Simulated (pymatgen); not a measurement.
# AgI: powder lines when the lattice is scaled

AgI (space group P2₁/m, No. 11), with a = 4.350 Å, b = 4.396 Å, c = 6.097 Å and β = 91.6° (computed by DFT). Kinematic patterns for X-rays of 0.4592 Å, computed for this cell and for copies with all axes scaled by −1.0 % and +1.0 %.

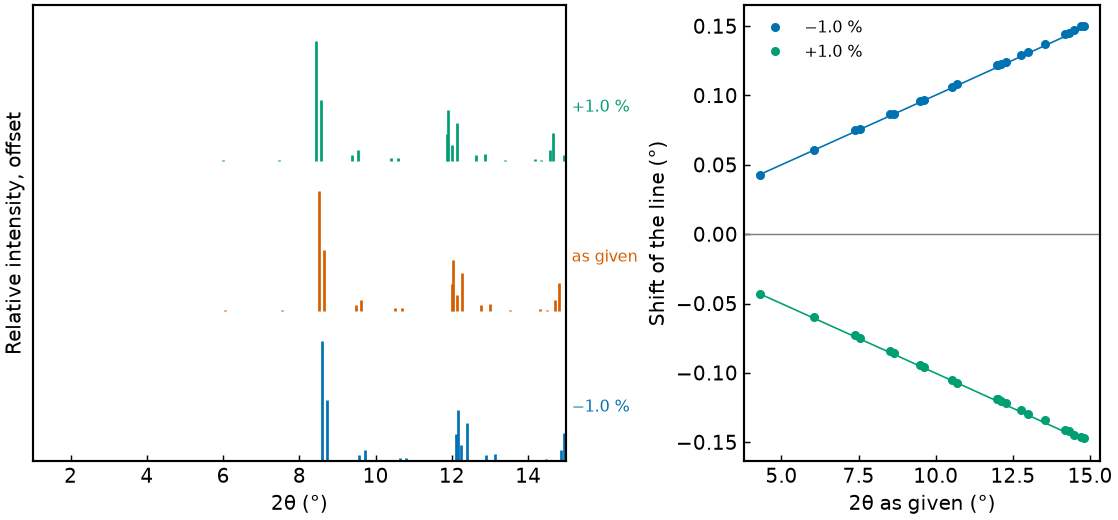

When every axis shrinks by 1.0 %, (001) at 4.32° moves by 0.04° and (022) at 14.80° by 0.15°. Differentiating Bragg's law gives Δ(2θ) = −2 tan θ · Δd/d (the curves on the right), so the same strain shifts lines at high angles most. That's why lattice constants are best taken from them. The structure is taken as given: this run doesn't tell whether it is the form that the compound takes at room conditions.

Measured cost of the runs behind these results (pymatgen, X-ray powder pattern, AgI): 2 runs, 1.4 s each, on 1 thread of Arm Neoverse V1, shared host.
